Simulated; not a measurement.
# LaAs: field-gradient calculation

- system: LaAs (R-3m, 2 atoms in the cell)
- method: DFT, PBEsol, PAW with the program's default frozen-core files, scalar-relativistic, no spin polarisation

The structure derives from an entry of the Crystallography Open Database. It belongs to a series of runs on one base structure; here: equal xy, yz and zx shear strains of +2 %, PAW files. Figures and captions count atoms from 1; the log counts them from 0 in places.

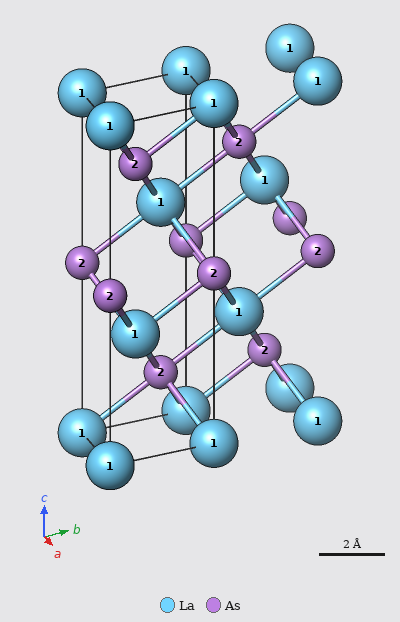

*The structure as given in the input (ball-and-stick view of the cell 3 times as large as that of the calculation, set on its symmetry axes, repeated 1 × 2 × 1, seen slightly off an axis; atoms are numbered from 1 in the order of the input).*

Near neighbours in the crystal (not all of them lie inside the picture): La has 6 As at 3.06 Å; As has 6 La at 3.06 Å.

### Key numbers

| quantity | value |
| --- | --- |
| outcome | converged |
| space group (tolerance 0.01 Å) | R-3m (166) |
| electrons treated | 26 |
| free energy | −10977.3659 eV |
| Fermi energy | 10.014 eV |
| pressure | −0.52 GPa |
| field gradient V_zz (10²¹ V/m²) | La −0.46, As 0.0478 |
| largest force (length of the vector) | under 0.001 eV/Å |
| hardware | 1 thread of Arm Neoverse V2, 24 GiB of memory available, shared host |
| wall time | 16 s |
| peak memory | 0.52 GiB |

Warnings of the run: the field gradients leave out spin–orbit coupling.

### The input
```yaml
crystal:
  lattice:
    - [0.06125, 3.093125, 3.093125]
    - [3.093125, 0.06125, 3.093125]
    - [3.093125, 3.093125, 0.06125]
  atoms:
    - { symbol: La, position: [0.0, 0.0, 0.0] }
    - { symbol: As, position: [0.5, 0.5, 0.5] }
kpoints:
  mp_grid: { grid: [12, 12, 12] }
scf:
  occupations: { method: fermi_dirac, width: 0.05 }
hamiltonian:
  xc: pbesol
  pseudopotentials: { kind: paw }
output:
  forces: true
  stress: true
  eigenvalues: true
  efg: { contact_densities: true }
  write_density: true
  write_potential: true
  elf: true
  volumetric_format: npy
```

Launch command:
```bash
dft run input.yaml --threads 1 --pin off --max-ram 3072MiB --backend cpu --events-out ev --progress --plain --runs-dir out
```

### Output
```
La: output.efg is read without spin–orbit coupling, which moves field gradients at and beside such atoms by some per cent and up to a factor of two; PAW files take it under magnetization.noncollinear and magnetization.spin_orbit
Engine: dft, aarch64-unknown-linux-gnu
Pseudopotentials: kind: paw
Pseudopotential: La, paw, valence charge 11, recommended cutoff 420 eV (normal), La.paw
Pseudopotential: As, paw, valence charge 15, recommended cutoff 420 eV (normal), As.paw
Functional definition: PBEsol
  exchange = pbesol_x
  correlation = pbesol_c
Crystal: 2 atoms, lattice volume = 57.429 Å³
Basis set: ecut = 420 eV, 1123 PW (Γ), exchange–correlation on 60×60×60 points (8 copies of the dense FFT grid, shifted against one another)
Bands: 17, of which v1, the nominal top of the filled ones, is band 13 counted from 1 (12 counted from 0)
Symmetry: 12 space group operations
Space group: R-3m (ITA 166), of the structure as read, at distance tolerance 3.9e-5 Å
k-points: 189 of 1728
Non-local potential: La, projectors of the file, l = 0: 3, l = 1: 2, l = 2: 2, l = 3: 3
Non-local potential: As, projectors of the file, l = 0: 2, l = 1: 2, l = 2: 3, l = 3: 1
PAW form: soft (Blöchl's): semilocal exchange-correlation on the pseudo side does not see the compensation charge
PAW frozen core: La, regenerated for the run's functional, and the local potential with it (the file was generated under x = pbe(κ = 0.804, μ = 0.2195149727645171), c = pbe(β = 0.06672455060314922))
PAW frozen core: As, regenerated for the run's functional, and the local potential with it (the file was generated under x = pbe(κ = 0.804, μ = 0.2195149727645171), c = pbe(β = 0.06672455060314922))
PAW one-centre angular grid: La, 590 points (default); XC on 64 Gauss nodes
PAW one-centre angular grid: As, 590 points (default); XC on 64 Gauss nodes
Initial density: superposition of atomic densities (neutral atoms: chi_scale 0, normalization atom), corrected by the library's trained network
Initial wavefunctions: pseudopotential atomic-orbital guess
Functional: x = pbesol(κ = 0.804, μ = 0.12345679012345678), c = pbesol(β = 0.046)
SCF iter   1: F=—  HF=-10977.367221 eV  |F-HF|=—  |Δ(HF+E_count)|=         —  Δρ=1.91e-3  dr2=2.85e-3  ethr=1.77e-3  ⟨swp⟩=4.0  Hψ=13144  notcnv=0
preconditioner: auto → Kerker (q_TF=auto, 2.391 Å⁻¹)  [metal: Δε(μ)=0.084 eV  Ē_g=10.969 eV  σ=0.050 eV  W_gap=0.38  n_scr=14 (ndim 8)  ℏωp=18.3 eV  f_vac=0.000  D(μ)=0.17/eV (n_scr^D=0)]
SCF iter   2: F=—  HF=-10977.365938 eV  |F-HF|=—  |Δ(HF+E_count)|=   1.28e-3  Δρ=1.14e-3  dr2=9.31e-4  ethr=1.10e-5  ⟨swp⟩=2.0  Hψ=7162  notcnv=0
SCF iter   3: F=—  HF=-10977.365875 eV  |F-HF|=—  |Δ(HF+E_count)|=   6.33e-5  Δρ=4.78e-4  dr2=2.00e-4  ethr=3.58e-6  ⟨swp⟩=1.9  Hψ=3889  notcnv=0
SCF iter   4: F=—  HF=-10977.365854 eV  |F-HF|=—  |Δ(HF+E_count)|=   2.12e-5  Δρ=1.25e-4  dr2=8.83e-6  ethr=7.68e-7  ⟨swp⟩=2.0  Hψ=3991  notcnv=0
SCF iter   5: F=—  HF=-10977.365855 eV  |F-HF|=—  |Δ(HF+E_count)|=   1.46e-6  Δρ=3.48e-5  dr2=8.03e-7  ethr=3.40e-8  ⟨swp⟩=3.0  Hψ=5643  notcnv=0
SCF iter   6: F=-10977.365855 eV  HF=-10977.365855 eV  |F-HF|=1.23e-8  |Δ(HF+E_count)|=   1.55e-7  Δρ=1.10e-5  dr2=6.40e-8  ethr=3.85e-10  ⟨swp⟩=7.0  Hψ=22476  notcnv=0
the search or the solves at the SCF's close seem to have found levels that the self-consistency loop had missed (the run counts 1). By its estimate they hold under 1e-12 electrons; where the run keeps them, the occupations were computed again with them
SCF 1 converged in 6 iterations: F = -10977.365855 eV  dr2 = 6.40e-8
  greatest PAW one-centre occupation: 0.999 electrons in one spin orbital (limit 2), on the As atom at site 1 (counted from 0), in its partial waves of l = 2
```

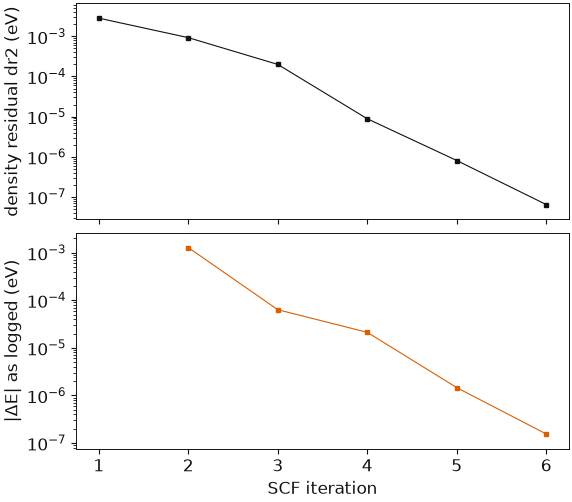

*Convergence of the self-consistent field: density residual dr2 and size of the energy change against the SCF iteration.*

The residual falls at every step.

```
SCF converged after 6 iterations
Free energy (F): -10977.365855 eV
Harris-Foulkes:  -10977.365855 eV  (|F-HF|=1.23e-8)
Internal energy: -10977.364382 eV  (E = F + TS)
E sigma→0 (E₀):  -10977.365119 eV
Entropy (-TS):   -0.001474 eV (-0.737 meV/atom)
Fermi energy:    10.013924 eV
--- Per-component energies (eV) ---
  E_band       = -265.266523
  E_kinetic    = 295.705512
  E_local      = -2223.062115  (includes V_loc(G=0)·N_el)
  E_nonlocal   = -571.117588
  E_hartree    = 1147.403348
  E_xc         = -217.569939
  E_vxc        = -227.171815  (∫ρ·V_xc dr)
  E_paw        = -7122.035378  (= ΣΔE_a)
  E_vpaw       = 165.574089  (= ΣTr[D̂ρ^β])
  E_aug_tail   = 0.000008  (compensation charges beyond the density's cutoff)
  E_ewald      = -2287.824168
  E_core_change = 1.135938  (= ΣΔE_core)
  E_smearing   = -0.001474  (= −TS)
  E_closure    = 0.000000  (closes the sum)
  Σ components = -10977.365855   (vs F -10977.365855, Δ=0.00e0)
--- Forces (eV/Å), atoms counted from 1 ---
  atom   1  La    -0.00000000    -0.00000000    -0.00000000
  atom   2  As    -0.00000000     0.00000000     0.00000000
  max |Σ_I F_I| component: 2.10e-30 eV/Å
--- Stress (GPa, compression-positive) ---
       -0.520416      -0.601534      -0.601534
       -0.601534      -0.520416      -0.601534
       -0.601534      -0.601534      -0.520416
  P = ⅓ Tr σ = -0.5204 GPa (-5.204 kbar)
--- PAW observables at the nuclei: V_zz in 10²¹ V/m², potentials from the cell's mean, atoms counted from 1 ---
  atom   1  La V_zz =    -0.461233   η = 0.0000   by run symmetry: allowed
            electrostatic potential = -9875.267770 V   contact ρ = 2244022.227552 e/Å³
  atom   2  As V_zz =    +0.047784   η = 0.0000   by run symmetry: allowed
            electrostatic potential = -4518.464817 V   contact ρ = 235050.931869 e/Å³
--- Band table (eV; the first three rows and the last of 189) ---
  k-point 0: bands = ["-24.0163", "-24.0163", "-24.0045", "-24.0043", "-24.0043", "-21.9689", "-5.5250", "-5.5022", "-5.5022", "0.0800", "10.0321", "10.1499", "10.1499", "11.4419", "11.7034", "11.7034", "12.3720"]
  k-point 1: bands = ["-24.0163", "-24.0163", "-24.0044", "-24.0043", "-24.0043", "-21.9660", "-5.5560", "-5.5234", "-5.5053", "0.1703", "9.7355", "9.8160", "9.9254", "11.5333", "11.6876", "11.7918", "12.4853"]
  k-point 2: bands = ["-24.0164", "-24.0163", "-24.0044", "-24.0043", "-24.0042", "-21.9582", "-5.6864", "-5.5296", "-5.5136", "0.4161", "8.9429", "9.3198", "9.4607", "11.6220", "11.8286", "12.0120", "12.6584"]
  k-point 188: bands = ["-24.0165", "-24.0165", "-24.0043", "-24.0040", "-24.0040", "-21.9323", "-6.1487", "-5.5296", "-5.5296", "1.4504", "6.7611", "8.3820", "8.3820", "12.2289", "12.5381", "12.5381", "12.7727"]
```

### File rho_z.tsv
```
# z_ang	rho[e/angstrom^3]
# format = dft-planar-average/11
# lattice	0.061250000	3.093125000	3.093125000
# lattice	3.093125000	0.061250000	3.093125000
# lattice	3.093125000	3.093125000	0.061250000
# sites	2
# site	57	0.000000000	0.000000000	0.000000000
# site	33	3.123750000	3.123750000	3.123750000
0.000000	3.881722e-1
0.145826	3.860485e-1
0.291651	3.796253e-1
0.437477	3.682951e-1
0.583302	3.505795e-1
0.729128	3.257767e-1
0.874954	2.965129e-1
1.020779	2.691658e-1
1.166605	2.525985e-1
1.312430	2.582920e-1
1.458256	3.030331e-1
1.604082	4.090473e-1
1.749907	5.901053e-1
1.895733	8.224763e-1
2.041558	1.028975e0
2.187384	1.112828e0
2.333210	1.028975e0
2.479035	8.224763e-1
2.624861	5.901053e-1
2.770686	4.090473e-1
2.916512	3.030331e-1
3.062338	2.582920e-1
3.208163	2.525985e-1
3.353989	2.691658e-1
3.499814	2.965129e-1
3.645640	3.257767e-1
3.791466	3.505795e-1
3.937291	3.682951e-1
4.083117	3.796253e-1
4.228943	3.860485e-1
```

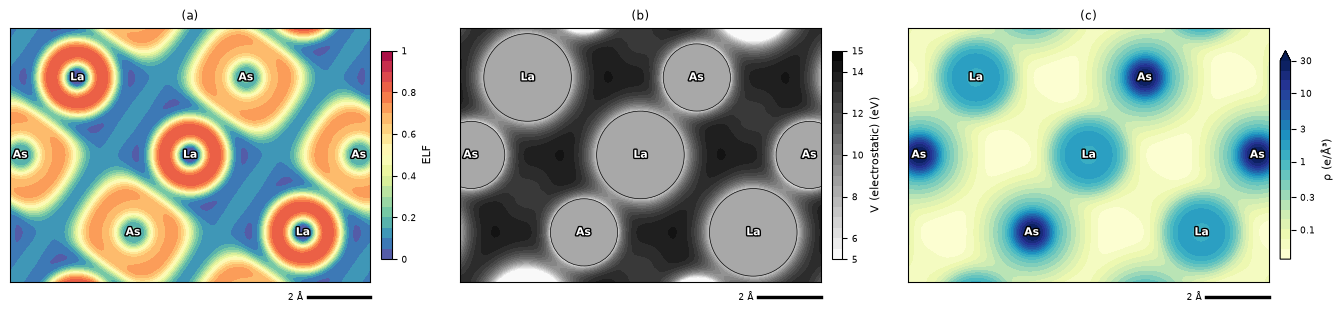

*(a) electron localisation function; (b) electrostatic potential (local pseudopotential plus Hartree) felt by an electron; (c) valence charge density (pseudo) on the (110) plane of the conventional cell. Grey discs, where drawn, cover atomic cores.*

Atoms in the plane: La and As. La–As (3.06 Å): ρ is about 0.23 e/Å³ halfway; the ELF peaks at about 0.70 in the valence shell of As, 1.0 Å from its nucleus, and drops to about 0.20 between the two atoms; a polar contact without a shared pair, in a metal. Away from the nuclei the density in this plane falls to 0.04 e/Å³ at its lowest. The strong features right at La lie inside the PAW spheres (semicore, d or f shells) and say nothing about bonding. Outside the cores the potential energy rises away from the atoms and is highest about 2.6 Å from the nearest atoms; outside the discs it spans about 9 eV, and its zero is arbitrary. In a PAW calculation such maps are meaningful between the atoms, not at the nuclei.

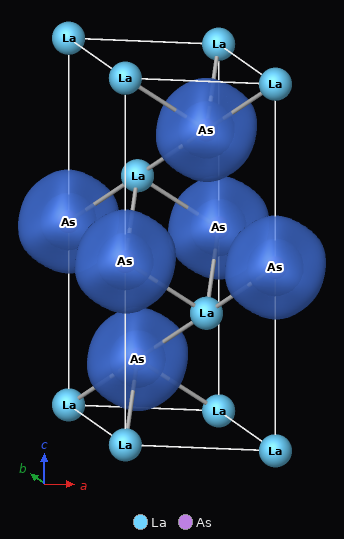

*Isosurface of the electron localisation function at 0.65 (blue), seen at an oblique angle. Only the valence region is drawn (cores and ρ < 0.01 e/Å³ removed). Sticks mark near contacts. The outline is the cell set on symmetry axes.*

Along the contacts the grid gives the following. La–As (3.06 Å): the ELF peaks at about 0.70 in the valence shell of As, 1.0 Å from its nucleus, and drops to about 0.20 between the two atoms (a polar contact without a shared pair, in a metal).
